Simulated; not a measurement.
## Geometry relaxation, with input and output: CH3F

CH3F, computed with RKS PBE0-D4/def2-TZVP.

Figures and captions count atoms from 1; the log counts them from 0 in places.

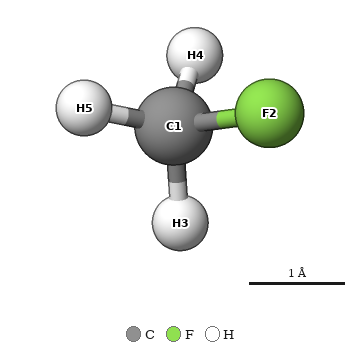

The input geometry (ball-and-stick view, seen at a tilt; atoms are numbered from 1 in the order of the input). Bond lengths as drawn: C–F 1.44 Å and C–H 1.09 Å.

Input:
```yaml
crystal:
  periodic: [false, false, false]
  atoms:
    - {symbol: C, position_ang: [0.058290, 0.020893, 0.619122]}
    - {symbol: F, position_ang: [-0.486867, -0.227987, -0.695319]}
    - {symbol: H, position_ang: [0.196659, 1.095415, 0.704234]}
    - {symbol: H, position_ang: [0.993225, -0.529540, 0.681698]}
    - {symbol: H, position_ang: [-0.687959, -0.354572, 1.313274]}
basis:
  gaussian: {orbitals: def2-TZVP}
hamiltonian: {xc: pbe0, dispersion: d4}
relax: {f_tol: 0.005, max_steps: 200}
```

Command:
```bash
dft run in.yaml --threads 4 --pin off --events-out ev --progress --plain --max-ram 9574MiB
```

Output:
```
Functional definition: PBE0
  name "PBE0"
  cite "Adamo & Barone, J. Chem. Phys. 110, 6158 (1999) doi:10.1063/1.478522"
  cite "Perdew, Burke & Ernzerhof, Phys. Rev. Lett. 77, 3865 (1996) doi:10.1103/PhysRevLett.77.3865"
  parent pbe
  parameter a = 0.25
  parameter kappa = 0.804
  parameter beta = 0.06672455060314922
  exchange = (1 - a)*pbe_x(kappa = kappa, mu = beta*pi^2/3) + a*exact_x
  correlation = pbe_c(beta = beta)
468 factors; their error is unknown
mean field evaluation 1: about -3798.1974 eV, gradient 3.1e1 eV
mean field evaluation 2: about -3798.3766 eV, gradient 3.0e1 eV
mean field evaluation 4: about -3800.0888 eV, gradient 1.6e0 eV
mean field evaluation 8: about -3800.0927 eV, gradient 7.5e-3 eV
mean field evaluation 16: about -3800.0970 eV, gradient 8.7e-6 eV
mean field -3800.09697878 eV, -139.6509881720 hartree, gradient 8.7e-6 eV, S^2 0.000000; 0 other end points of the search recorded, 0 dependent functions left out
the calculation of the forces begins
reference -3800.09699678 eV, -139.6509888334 hartree; 9, 9 occupied and 71, 71 virtual orbitals, 468 factors
relax step   1: F+E_penalty+E_count = -3800.11996461 eV  Δ(F+E_penalty+E_count) = +0.000e0 eV  max|allowed force component| = 1.949e0 eV/Å  Δτ_max = 0.0000 Å  (23 SCF iters, accepted)
these checks for a lower state are left out or cut short: starts, cluster_reference, orbital_swaps, neighbouring_geometries, increment
468 factors; their error is unknown
mean field -3800.14834684 eV, -139.6528759134 hartree, gradient 1.5e-5 eV, S^2 0.000000; 0 other end points of the search recorded, 0 dependent functions left out
the calculation of the forces begins
reference -3800.14836512 eV, -139.6528765851 hartree; 9, 9 occupied and 71, 71 virtual orbitals, 468 factors
relax step   2: F+E_penalty+E_count = -3800.17136616 eV  Δ(F+E_penalty+E_count) = -5.140e-2 eV  max|allowed force component| = 1.234e0 eV/Å  Δτ_max = 0.0199 Å  (27 SCF iters, accepted)
these checks for a lower state are left out or cut short: starts, cluster_reference, orbital_swaps, neighbouring_geometries, increment
468 factors; their error is unknown
mean field -3800.17241028 eV, -139.6537602283 hartree, gradient 1.1e-5 eV, S^2 0.000000; 0 other end points of the search recorded, 0 dependent functions left out
the calculation of the forces begins
reference -3800.17242911 eV, -139.6537609204 hartree; 9, 9 occupied and 71, 71 virtual orbitals, 468 factors
relax step   3: F+E_penalty+E_count = -3800.19548280 eV  Δ(F+E_penalty+E_count) = -2.412e-2 eV  max|allowed force component| = 2.885e-1 eV/Å  Δτ_max = 0.0280 Å  (26 SCF iters, accepted)
these checks for a lower state are left out or cut short: starts, cluster_reference, orbital_swaps, neighbouring_geometries, increment
468 factors; their error is unknown
mean field evaluation 32: about -3800.1686 eV, gradient 1.1e-3 eV
mean field -3800.17368809 eV, -139.6538071869 hartree, gradient 1.5e-5 eV, S^2 0.000000; 0 other end points of the search recorded, 0 dependent functions left out
the calculation of the forces begins
reference -3800.17370684 eV, -139.6538078761 hartree; 9, 9 occupied and 71, 71 virtual orbitals, 468 factors
relax step   4: F+E_penalty+E_count = -3800.19675712 eV  Δ(F+E_penalty+E_count) = -1.274e-3 eV  max|allowed force component| = 9.334e-3 eV/Å  Δτ_max = 0.0059 Å  (27 SCF iters, accepted)
these checks for a lower state are left out or cut short: starts, cluster_reference, orbital_swaps, neighbouring_geometries, increment
468 factors; their error is unknown
mean field -3800.17369438 eV, -139.6538074182 hartree, gradient 1.5e-5 eV, S^2 0.000000; 0 other end points of the search recorded, 0 dependent functions left out
the calculation of the forces begins
reference -3800.17371313 eV, -139.6538081074 hartree; 9, 9 occupied and 71, 71 virtual orbitals, 468 factors
relax step   5: F+E_penalty+E_count = -3800.19676383 eV  Δ(F+E_penalty+E_count) = -6.715e-6 eV  max|allowed force component| = 1.743e-3 eV/Å  Δτ_max = 0.0005 Å  (28 SCF iters, accepted)
468 factors; their error is unknown
mean field evaluation 64: about -3800.1737 eV, gradient 2.6e-3 eV
```

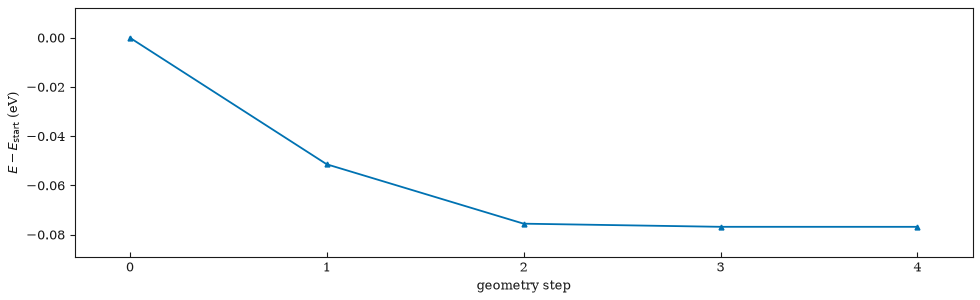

Progress of the relaxation, step by step (the first geometry is step 0 here and step 1 in the log).

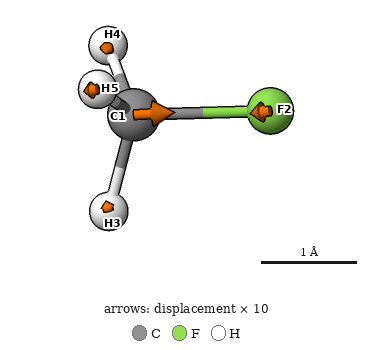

The starting structure with the displacements as orange arrows, magnified 10 times (ball-and-stick view, seen at a tilt). The two geometries are laid on each other by the best rigid fit. C1 moves most after the best rigid fit: 0.045 Å. Largest moves by element: C 0.045 Å, F 0.025 Å, H 0.018 Å. Among the contacts that change: C1–F2 1.445 → 1.376 Å, C1–H3 1.087 → 1.092 Å. Among the angles that change: F2–C1–H5 105.2° → 109.1°, H3–C1–H4 112.8° → 109.8°, H3–C1–H5 112.3° → 109.8°. After 4 geometry steps the energy has fallen by 0.077 eV. The largest force component goes from 1.9 to 0.0017 eV/Å. (Atoms are counted from 1 in the order of the input.)

```
mean field -3800.17369438 eV, -139.6538074182 hartree, gradient 1.5e-5 eV, S^2 0.000000; 1 other end points of the search recorded, 0 dependent functions left out
the calculation of the forces begins
reference -3800.17371313 eV, -139.6538081074 hartree; 9, 9 occupied and 71, 71 virtual orbitals, 468 factors
Total energy: -3800.19678258 eV, -139.6546558941 hartree
Atom 0 at     0.037134     0.011080     0.580240 Å, force     0.000753     0.000345     0.001743 eV/Å
Atom 1 at    -0.470832    -0.220418    -0.677757 Å, force     0.000119     0.000053     0.000387 eV/Å
Atom 2 at     0.198058     1.083859     0.708758 Å, force    -0.000308    -0.000088    -0.000695 eV/Å
Atom 3 at     0.984972    -0.521458     0.686422 Å, force    -0.000266    -0.000174    -0.000695 eV/Å
Atom 4 at    -0.675984    -0.348854     1.325346 Å, force    -0.000298    -0.000136    -0.000740 eV/Å
Dipole moment:     0.137883     0.062837     0.341470 e Å
```

Trajectory as extended XYZ (Å, eV, eV/Å), 5 frames, from step=1 to step=5:
```
5
Properties=species:S:1:pos:R:3:forces:R:3 step=1 energy=-3800.11996
C     0.0583    0.0209    0.6191   -0.9524  -0.4392  -1.9489
F    -0.4869   -0.2280   -0.6953    0.7079   0.3262   1.4576
H     0.1967    1.0954    0.7042    0.0794   0.0433   0.1171
H     0.9932   -0.5295    0.6817    0.0839   0.0335   0.1163
H    -0.6880   -0.3546    1.3133    0.0812   0.0363   0.2579
5
Properties=species:S:1:pos:R:3:forces:R:3 step=2 energy=-3800.17137
C     0.0472    0.0157    0.6035   -0.5249  -0.2401  -1.2339
F    -0.4762   -0.2229   -0.6890    0.3851   0.1758   0.9234
H     0.1966    1.0891    0.7041    0.0461   0.0455   0.0955
H     0.9881   -0.5257    0.6816    0.0652   0.0065   0.0948
H    -0.6824   -0.3520    1.3228    0.0285   0.0123   0.1202
5
Properties=species:S:1:pos:R:3:forces:R:3 step=3 energy=-3800.19548
C     0.0373    0.0112    0.5777    0.0617   0.0270   0.2433
F    -0.4701   -0.2201   -0.6716   -0.0935  -0.0419  -0.2885
H     0.1976    1.0840    0.7084    0.0106   0.0023   0.0057
H     0.9848   -0.5219    0.6861    0.0084   0.0068   0.0057
H    -0.6763   -0.3490    1.3223    0.0128   0.0057   0.0338
5
Properties=species:S:1:pos:R:3:forces:R:3 step=4 energy=-3800.19676
C     0.0373    0.0111    0.5806   -0.0007  -0.0003  -0.0008
F    -0.4708   -0.2204   -0.6775   -0.0007  -0.0003  -0.0027
H     0.1980    1.0843    0.7085    0.0003  -0.0093   0.0028
H     0.9853   -0.5218    0.6861   -0.0072   0.0059   0.0030
H    -0.6764   -0.3491    1.3253    0.0082   0.0041  -0.0023
5
Properties=species:S:1:pos:R:3:forces:R:3 step=5 energy=-3800.19676
C     0.0371    0.0111    0.5802    0.0008   0.0003   0.0017
F    -0.4708   -0.2204   -0.6778    0.0001   0.0001   0.0004
H     0.1981    1.0839    0.7088   -0.0003  -0.0001  -0.0007
H     0.9850   -0.5215    0.6864   -0.0003  -0.0002  -0.0007
H    -0.6760   -0.3489    1.3253   -0.0003  -0.0001  -0.0007
```

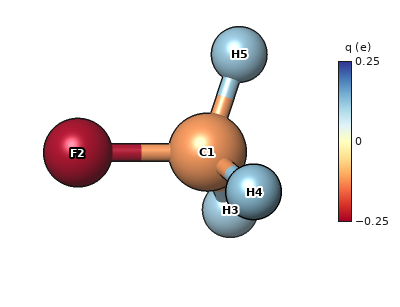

Mulliken charges, as the colour of each atom (ball-and-stick view, seen on its broad side; atoms are numbered from 1 in the order of the input; Mulliken charges depend strongly on the basis). By element: C −0.12, F −0.24 and H +0.12 e.

Results in brief:

- outcome: converged
- total energy: −3800.1968 eV
- mean-field energy: −3800.1737 eV
- dispersion energy: −0.0231 eV
- SCF solution under orbital rotations: stable
- largest force (length of the vector) at the end: 0.002 eV/Å
- dipole moment: 1.79 D
- hardware: 4 threads of AMD EPYC, 31 GiB of memory available, shared host
- wall time: 2.1 s (CPU time 6.7 s)
- peak memory: 0.4 GiB
